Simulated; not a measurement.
# MnFeGe: which moments are parallel?

MnFeGe in the hexagonal space group P6₃/mmc. Collinear spins, PBEsol. Red arrows stand for moments up, blue ones for moments down; the arrows' direction in space is only a way to draw them. Other atoms are drawn small. Thin lines mark a cell that repeats in the calculation.

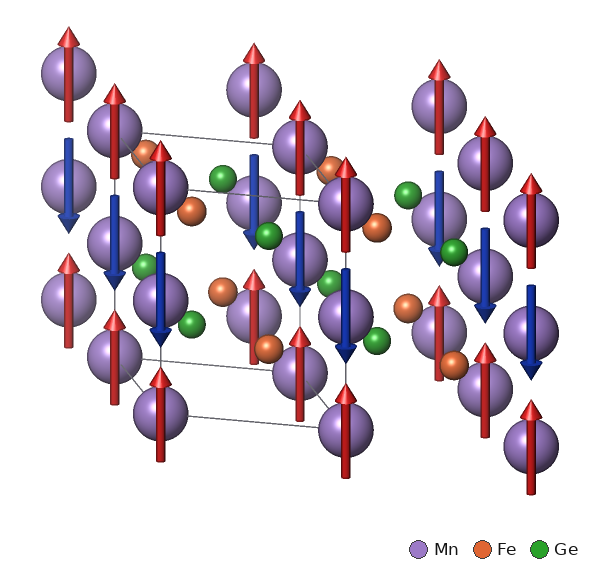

The Mn atoms carry 2.64 μB each, as the program attributes them to the atoms. Counted once each, as many moments point up as down, so the order is antiferromagnetic; the picture shows some atoms more than once. Seen from any one Mn atom, both Mn at 2.52 Å are antiparallel; all six Mn at 4.10 Å are parallel; all twelve Mn at 4.82 Å are antiparallel. Whether this order is the lowest in energy takes runs of other orders to tell.

Measured cost: 54 s on 4 threads of Arm Neoverse V2, shared host (SCF, PBEsol, spin-polarised, MnFeGe, 6 atoms, k-mesh 10×10×8, cutoff 420 eV).
